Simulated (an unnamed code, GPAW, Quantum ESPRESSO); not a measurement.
# Bands by layer and vacuum level of monolayer YCl, part 3 of 8

Aim: the bands that angle-resolved photoemission would see on monolayer YCl, and the vacuum level.

unnamed code, Quantum ESPRESSO 7.5 and GPAW 26.7.0; DFT, PBEsol, plane-wave PAW, default files, scalar-relativistic (the session's first sound run).

So far, work function, upper face (eV): step 3 (relaxing the atoms) 4.63; step 4 (layer-resolved bands, DOS and potential) 4.61.

## (5) The same cell in Quantum ESPRESSO

This step: DFT, PBEsol, plane waves, ultrasoft GBRV pseudopotentials, scalar-relativistic (Quantum ESPRESSO 7.5).

The main run's cell is run in Quantum ESPRESSO, with other potentials, to see which digits hang on the program.

The input, scf.in:

```
&control
  calculation = 'scf'
  prefix = 'pes'
  outdir = './tmp'
  pseudo_dir = './pp'
  tprnfor = .true.
/
&system
  ibrav = 0
  nat = 4
  ntyp = 2
  ecutwfc = 40.0
  ecutrho = 200.0
  occupations = 'smearing'
  nbnd = 26
  smearing = 'fd'
  degauss = 0.00147
/
&electrons
  conv_thr = 2.4e-08
  mixing_beta = 0.3
  electron_maxstep = 120
  mixing_mode = 'local-TF'
/
ATOMIC_SPECIES
Cl 35.4500 cl_pbesol_v1.4.uspp.F.UPF
Y 88.9058 y_pbesol_v1.4.uspp.F.UPF
CELL_PARAMETERS angstrom
 3.752300000 0.000000000 0.000000000
 -1.876150000 3.249587123 0.000000000
 0.000000000 0.000000000 21.149085000
ATOMIC_POSITIONS crystal
Cl 0.333333333 0.666666667 0.645642381
Y 0.000000000 0.000000000 0.565561747
Y 0.666666667 0.333333333 0.434438253
Cl 0.333333333 0.666666667 0.354357619
K_POINTS automatic
12 12 1 0 0 0
```

The run is started by

```bash
OMP_NUM_THREADS=1 mpirun -n 4 pw.x -nk 4 -in scf.in > scf.out
```

Output:

```text
Program PWSCF v.7.5 starts

     This program is part of the open-source Quantum ESPRESSO suite
     for quantum simulation of materials; please cite
         "P. Giannozzi et al., J. Phys.:Condens. Matter 21 395502 (2009);
         "P. Giannozzi et al., J. Phys.:Condens. Matter 29 465901 (2017);
         "P. Giannozzi et al., J. Chem. Phys. 152 154105 (2020);
          URL
     in publications or presentations arising from this work. More details at

     Parallel version (MPI & OpenMP), running on       4 processor cores
     Number of MPI processes:                 4
     Threads/MPI process:                     1

     MPI processes distributed on     1 nodes
     387821 MiB available memory on the printing compute node when the environment starts

     Current dimensions of program PWSCF are:
     Max number of different atomic species (ntypx) = 10
     Max number of k-points (npk) =  40000
     Max angular momentum in pseudopotentials (lmaxx) =  4
     Message from routine setup:
     using ibrav=0 with symmetry is DISCOURAGED, use correct ibrav instead

     K-points division:     npool     =       4
     Subspace diagonalization in iterative solution of the eigenvalue problem:
     a serial algorithm will be used

     G-vector sticks info
     --------------------
     sticks:   dense  smooth     PW     G-vecs:    dense   smooth      PW
     Sum         685     559    163                83075    59567    9741

     Using Slab Decomposition

     bravais-lattice index     =            0
     lattice parameter (alat)  =       7.0908  a.u.
     unit-cell volume          =    1740.2591 (a.u.)^3
     number of atoms/cell      =            4
     number of atomic types    =            2
     number of electrons       =        36.00
     number of Kohn-Sham states=           26
     kinetic-energy cutoff     =      40.0000  Ry
     charge density cutoff     =     200.0000  Ry
     scf convergence threshold =      2.4E-08
     mixing beta               =       0.3000
     number of iterations used =            8  local-TF  mixing
     Exchange-correlation= SLA  PW   PSX  PSC
                           (   1   4  10   8   0   0   0)

     celldm(1)=   7.090819  celldm(2)=   0.000000  celldm(3)=   0.000000
     celldm(4)=   0.000000  celldm(5)=   0.000000  celldm(6)=   0.000000

     crystal axes: (cart. coord. in units of alat)
               a(1) = (   1.000000   0.000000   0.000000 )
               a(2) = (  -0.500000   0.866025   0.000000 )
               a(3) = (   0.000000   0.000000   5.636299 )

     reciprocal axes: (cart. coord. in units 2 pi/alat)
               b(1) = (  1.000000  0.577350 -0.000000 )
               b(2) = (  0.000000  1.154701  0.000000 )
               b(3) = (  0.000000 -0.000000  0.177421 )

     PseudoPot. # 1 for Cl read from file:
     ./pp/cl_pbesol_v1.4.uspp.F.UPF
     Pseudo is Ultrasoft + core correction, Zval =  7.0
     Generated by new atomic code, or converted to UPF format
     Using radial grid of  909 points,  6 beta functions with:
                l(1) =   0
                l(2) =   0
                l(3) =   1
                l(4) =   1
                l(5) =   2
                l(6) =   2
     Q(r) pseudized with  8 coefficients,  rinner =    1.300   1.300   1.300
                                                       1.300   1.300

     PseudoPot. # 2 for Y  read from file:
     ./pp/y_pbesol_v1.4.uspp.F.UPF
     Pseudo is Ultrasoft + core correction, Zval = 11.0
     Generated by new atomic code, or converted to UPF format
     Using radial grid of  885 points,  6 beta functions with:
                l(1) =   0
                l(2) =   0
                l(3) =   1
                l(4) =   1
                l(5) =   2
                l(6) =   2
     Q(r) pseudized with  8 coefficients,  rinner =    1.200   1.200   1.200
                                                       1.200   1.200

     atomic species   valence    mass     pseudopotential
     Cl                7.00    35.45000     Cl( 1.00)
     Y                11.00    88.90580     Y ( 1.00)

     12 Sym. Ops., with inversion, found ( 6 have fractional translation)

   Cartesian axes

     site n.     atom                  positions (alat units)
         1        Cl     tau(   1) = (  -0.0000000   0.5773503   3.6390336  )
         2        Y      tau(   2) = (   0.0000000   0.0000000   3.1876751  )
         3        Y      tau(   3) = (   0.5000000   0.2886751   2.4486239  )
         4        Cl     tau(   4) = (  -0.0000000   0.5773503   1.9972655  )

     number of k points=    19  Fermi-Dirac smearing, width (Ry)=  0.0015
                       cart. coord. in units 2pi/alat
        k(    1) = (   0.0000000   0.0000000   0.0000000), wk =   0.0138889
        k(    2) = (   0.0000000   0.0962250   0.0000000), wk =   0.0833333
        k(    3) = (   0.0000000   0.1924501   0.0000000), wk =   0.0833333
        k(    4) = (   0.0000000   0.2886751   0.0000000), wk =   0.0833333
        k(    5) = (   0.0000000   0.3849002   0.0000000), wk =   0.0833333
        k(    6) = (   0.0000000   0.4811252   0.0000000), wk =   0.0833333
        k(    7) = (   0.0000000  -0.5773503   0.0000000), wk =   0.0416667
        k(    8) = (   0.0833333   0.1443376   0.0000000), wk =   0.0833333
        k(    9) = (   0.0833333   0.2405626   0.0000000), wk =   0.1666667
        k(   10) = (   0.0833333   0.3367877   0.0000000), wk =   0.1666667
        k(   11) = (   0.0833333   0.4330127   0.0000000), wk =   0.1666667
        k(   12) = (   0.0833333   0.5292377   0.0000000), wk =   0.1666667
        k(   13) = (   0.1666667   0.2886751   0.0000000), wk =   0.0833333
        k(   14) = (   0.1666667   0.3849002   0.0000000), wk =   0.1666667
        k(   15) = (   0.1666667   0.4811252   0.0000000), wk =   0.1666667
        k(   16) = (   0.1666667   0.5773503   0.0000000), wk =   0.0833333
        k(   17) = (   0.2500000   0.4330127   0.0000000), wk =   0.0833333
        k(   18) = (   0.2500000   0.5292377   0.0000000), wk =   0.1666667
        k(   19) = (   0.3333333   0.5773503   0.0000000), wk =   0.0277778

     Dense  grid:    83075 G-vectors     FFT dimensions: (  36,  36, 180)

     Smooth grid:    59567 G-vectors     FFT dimensions: (  30,  30, 162)

     Initial potential from superposition of free atoms

     starting charge      35.9917, renormalised to      36.0000

     negative rho (up, down):  2.961E-02 0.000E+00
     Starting wfcs are   34 randomized atomic wfcs

[...]
ethr =  2.06E-06,  avg # of iterations =  3.2

     negative rho (up, down):  2.960E-02 0.000E+00

     total energy              =    -252.15264406 Ry
     estimated scf accuracy    <       0.00050666 Ry

     iteration # 10     ecut=    40.00 Ry     beta= 0.30
     Davidson diagonalization with overlap
     ethr =  1.41E-06,  avg # of iterations =  1.9

     negative rho (up, down):  2.949E-02 0.000E+00

     total energy              =    -252.15246130 Ry
     estimated scf accuracy    <       0.00041913 Ry

     iteration # 11     ecut=    40.00 Ry     beta= 0.30
     Davidson diagonalization with overlap
     ethr =  1.16E-06,  avg # of iterations =  2.2

     negative rho (up, down):  2.946E-02 0.000E+00

     total energy              =    -252.15254288 Ry
     estimated scf accuracy    <       0.00000843 Ry

     iteration # 12     ecut=    40.00 Ry     beta= 0.30
     Davidson diagonalization with overlap
     ethr =  2.34E-08,  avg # of iterations =  4.0

     negative rho (up, down):  2.913E-02 0.000E+00

     total energy              =    -252.15255272 Ry
     estimated scf accuracy    <       0.00000640 Ry

     iteration # 13     ecut=    40.00 Ry     beta= 0.30
     Davidson diagonalization with overlap
     ethr =  1.78E-08,  avg # of iterations =  1.1

     negative rho (up, down):  2.908E-02 0.000E+00

     total energy              =    -252.15255354 Ry
     estimated scf accuracy    <       0.00000329 Ry

     iteration # 14     ecut=    40.00 Ry     beta= 0.30
     Davidson diagonalization with overlap
     ethr =  9.13E-09,  avg # of iterations =  2.0

     negative rho (up, down):  2.907E-02 0.000E+00

     total energy              =    -252.15255384 Ry
     estimated scf accuracy    <       0.00000044 Ry

     iteration # 15     ecut=    40.00 Ry     beta= 0.30
     Davidson diagonalization with overlap
     ethr =  1.22E-09,  avg # of iterations =  4.1

     negative rho (up, down):  2.907E-02 0.000E+00

     total energy              =    -252.15255388 Ry
     estimated scf accuracy    <       0.00000010 Ry

     iteration # 16     ecut=    40.00 Ry     beta= 0.30
     Davidson diagonalization with overlap
     ethr =  2.67E-10,  avg # of iterations =  3.9

     negative rho (up, down):  2.906E-02 0.000E+00

     End of self-consistent calculation

          k = 0.0000 0.0000 0.0000 (  7395 PWs)   bands (ev):

   -42.0634 -42.0243 -22.2818 -21.9949 -21.9595 -21.9595 -21.9068 -21.9068
   -15.7959 -15.7730  -4.8590  -4.6309  -3.5316  -3.5316  -3.5038  -3.5038
    -1.2066   0.5718   2.4026   2.4026   2.6159   3.0047   3.0047   3.5795
     3.5795   3.6663

          k = 0.0000 0.0962 0.0000 (  7407 PWs)   bands (ev):

   -42.0611 -42.0231 -22.2717 -22.0290 -21.9658 -21.9478 -21.9300 -21.9103
   -15.7778 -15.7585  -4.7968  -4.5889  -3.6702  -3.6557  -3.5506  -3.5223
    -1.1148   0.6002   2.1699   2.4421   2.6668   2.9613   3.0929   3.3578
     3.6698   4.0850

          k = 0.0000 0.1925 0.0000 (  7411 PWs)   bands (ev):

   -42.0546 -42.0201 -22.2443 -22.0956 -22.0005 -21.9826 -21.9333 -21.9202
   -15.7298 -15.7186  -4.6350  -4.4839  -4.0462  -3.9672  -3.6023  -3.5742
    -0.9212   0.6350   1.7044   2.5746   2.6192   3.0384   3.3532   3.3645
     3.9079   4.1776

          k = 0.0000 0.2887 0.0000 (  7420 PWs)   bands (ev):

   -42.0454 -42.0162 -22.2153 -22.1711 -22.0807 -22.0049 -21.9343 -21.9328
   -15.6684 -15.6621  -4.4978  -4.4380  -4.3877  -4.2720  -3.6733  -3.6472
    -0.6936   0.6333   1.2546   2.3549   2.7854   3.3807   3.6757   3.7738
     4.2486   4.4838

          k = 0.0000 0.3849 0.0000 (  7452 PWs)   bands (ev):

   -42.0356 -42.0130 -22.2547 -22.2219 -22.1026 -22.0266 -21.9487 -21.9427
   -15.6118 -15.6034  -4.8076  -4.7264  -4.2589  -4.2168  -3.7456  -3.7203
    -0.4069   0.5910   0.9290   2.0847   2.9911   3.9272   4.1462   4.3153
     4.6810   4.9317

          k = 0.0000 0.4811 0.0000 (  7454 PWs)   bands (ev):

   -42.0275 -42.0115 -22.3034 -22.2779 -22.0646 -22.0422 -21.9630 -21.9594
[...]
5.1040   5.2495

          k = 0.0000-0.5774 0.0000 (  7464 PWs)   bands (ev):

[...]
5.3455   5.4809

          k = 0.0833 0.1443 0.0000 (  7413 PWs)   bands (ev):

[...]
3.8030   4.2748

          k = 0.0833 0.2406 0.0000 (  7405 PWs)   bands (ev):

[...]
4.1097   4.5209

          k = 0.0833 0.3368 0.0000 (  7421 PWs)   bands (ev):

[...]
4.6052   4.8329

          k = 0.0833 0.4330 0.0000 (  7430 PWs)   bands (ev):

[...]
5.1048   5.2040

          k = 0.0833 0.5292 0.0000 (  7440 PWs)   bands (ev):

[...]
5.3027   5.4485

          k = 0.1667 0.2887 0.0000 (  7413 PWs)   bands (ev):

[...]
4.6290   4.8948

          k = 0.1667 0.3849 0.0000 (  7436 PWs)   bands (ev):

[...]
5.1091   5.1541

          k = 0.1667 0.4811 0.0000 (  7444 PWs)   bands (ev):

[...]
5.2715   5.4361

          k = 0.1667 0.5774 0.0000 (  7461 PWs)   bands (ev):

[...]
5.0088   5.5094

          k = 0.2500 0.4330 0.0000 (  7465 PWs)   bands (ev):

[...]
-15.5493 -15.5487  -4.8091  -4.7981  -4.1970  -4.1446  -4.1209  -4.0891
     0.0152   0.6838   0.6914   2.8763   2.9802   3.2449   3.9816   5.1692
     5.2511   5.4550

          k = 0.2500 0.5292 0.0000 (  7474 PWs)   bands (ev):

   -42.0187 -42.0120 -22.2664 -22.2295 -22.1652 -22.0994 -21.9950 -21.9611
   -15.5292 -15.5263  -4.8274  -4.8040  -4.3321  -4.2816  -4.0836  -4.0656
     0.2350   0.6091   0.6896   2.8373   3.0839   3.6929   4.2649   4.7842
     4.8534   5.6935

          k = 0.3333 0.5774 0.0000 (  7467 PWs)   bands (ev):

   -42.0145 -42.0145 -22.2512 -22.1942 -22.1942 -22.1465 -21.9763 -21.9763
   -15.5221 -15.5174  -4.7308  -4.7308  -4.4553  -4.4553  -4.0723  -4.0481
     0.2984   0.6612   0.6612   3.1458   3.1458   3.6535   4.3278   4.3278
     4.6351   5.9332

     the Fermi energy is     0.6656 ev

!    total energy              =    -252.15255392 Ry
     estimated scf accuracy    <          2.8E-09 Ry
     smearing contrib. (-TS)   =      -0.00145176 Ry
     internal energy E=F+TS    =    -252.15110215 Ry

     The total energy is F=E-TS. E is the sum of the following terms:
     one-electron contribution =   -1034.56794111 Ry
     hartree contribution      =     519.34806501 Ry
     xc contribution           =     -73.11764505 Ry
     ewald contribution        =     336.18641899 Ry

     convergence has been achieved in  16 iterations

     negative rho (up, down):  2.906E-02 0.000E+00

     Forces acting on atoms (cartesian axes, Ry/au):

     atom    1 type  1   force =     0.00000000    0.00000000    0.00246681
     atom    2 type  2   force =     0.00000000    0.00000000    0.00174397
     atom    3 type  2   force =     0.00000000    0.00000000   -0.00174397
     atom    4 type  1   force =     0.00000000   -0.00000000   -0.00246681

     Total force =     0.004272     Total SCF correction =     0.000134

     XML data file, charge density, pseudopotentials, collected wavefunctions

     Called by init_run:

     Called by electrons:

     Called by c_bands:

     Called by *egterg:

     Called by h_psi:

     General routines

     Parallel routines

=------------------------------------------------------------------------------=
   JOB DONE.
=------------------------------------------------------------------------------=
```

Numbers from this step:

```yaml
free_energy: -3430.7103 eV
fermi_energy: 0.6656 eV
```

## (6) Quantum ESPRESSO: planar potential

pp.x writes the bare plus Hartree potential and average.x takes its planar mean, whose flat part in the vacuum is the vacuum level.

The input, pp.in:

```
&inputpp
  prefix = 'pes'
  outdir = './tmp'
  filplot = 'v.dat'
  plot_num = 11
/
```

The input, average.in:

```
1
v.dat
1.0
400
3
3.779
```

The run is started by

```bash
OMP_NUM_THREADS=1 pp.x -in pp.in > pp.out
OMP_NUM_THREADS=1 average.x < average.in > average.out
```

Output:

```text
[banner, memory and clock lines left out]
Program POST-PROC v.7.5 starts

          URL

     ./tmp/pes.save/

     IMPORTANT: XC functional enforced from input :
     Exchange-correlation= PBESOL
                           (   1   4  10   8   0   0   0)
     Any further DFT definition will be discarded
     Please, verify this is what you really want

     G-vector sticks info

     negative rho (up, down):  2.906E-02 0.000E+00

     Calling punch_plot, plot_num =  11
     Writing data to file  v.dat
     Message from routine chdens:
     namelist plot not found or invalid, exiting
```

This step gave:

```yaml
work_function_upper_face: 4.609 eV
work_function_lower_face: 4.609 eV
```

The planar mean, electrostatic potential oscillates, so the rows of the table below give means over windows of 1 Å about each position, cut where the curve ends. Its maxima inside the range that stand out by 2 % of the span (Å: eV): 8.2: -3.63, 10.6: 1.17, 13.0: -3.63. Its minima: 7.5: -11.4, 9.2: -18.8, 11.9: -18.8, 13.6: -11.4.

From the Fermi level. The planar mean, electrostatic potential by z; means over each step:

```csv
z (Å),"planar mean, electrostatic potential (eV)"
0,4.61
1,4.61
2,4.61
3,4.61
4,4.61
5,4.60
6,4.24
7,-3.27
8,-6.61
9,-14.8
10,-4.11
11,-2.06
12,-15.5
13,-6.09
14,-5.37
15,3.99
16,4.59
17,4.61
18,4.61
19,4.61
20,4.61
21,4.61
```

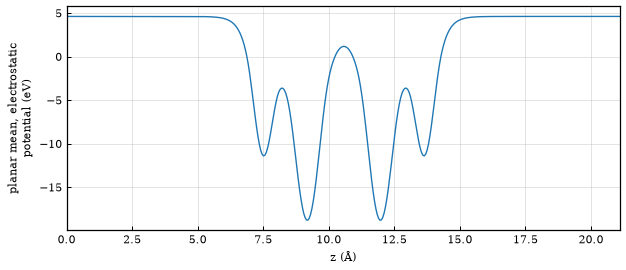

Planar mean, electrostatic potential, plotted against z.

(Continued in part 4 of 8.)

[Logs are printed without paths, hosts, clocks, repeated set-up lines and the standing remarks that a program may print on its own settings, such as how far it seeks lower states.]

[Hosts, paths, dates, database ids (printed as entryN), source tags and the programs' standing remarks are cut or masked in the printed files.]

[Maps of the electrostatic potential energy from the unnamed code leave out the sawtooth potential of an applied field or a dipole correction, so their vacuum need not be flat; work functions include it.]
